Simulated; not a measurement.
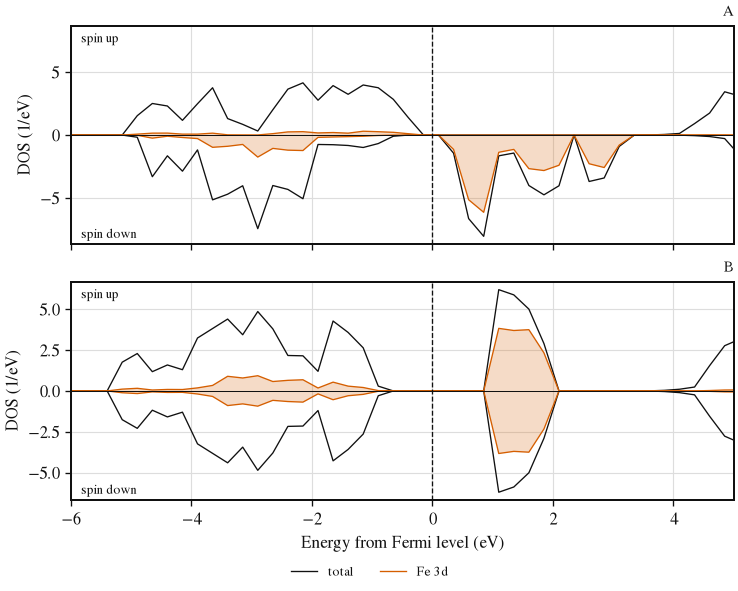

Spin-resolved densities of states of KFeS₂, space group C2/c, 8 atoms in the cell, a database entry, rescaled, in two magnetic states on the same cell (spin down negative; each from its own Fermi level). DFT with r2SCAN, PAW plane waves, Ueff = 3.32 eV on Fe d, spin-polarised, 3×3×4 k mesh, 500 eV cutoff.

Which panel is which state: ferromagnetic and antiferromagnetic?

Answer. A is ferromagnetic (net moment 10.0 μB, local moments 10.0 μB in all, gap 0.54 eV); B is antiferromagnetic (net moment 0.0 μB, local moments 8.1 μB in all, gap 1.78 eV). Unequal spin channels mark a net moment; equal ones mean that moments cancel or are absent.

Which of these states is lowest in energy?

Answer. The antiferromagnetic one; the ferromagnetic state lies 134 meV an atom higher. Other orders weren't compared here.

Run times: of two timed runs behind this (inputs of 8 atoms), the shorter needed 2 min of wall time and the longer 3.5 min, on one thread (processor not recorded). The program was a development build.
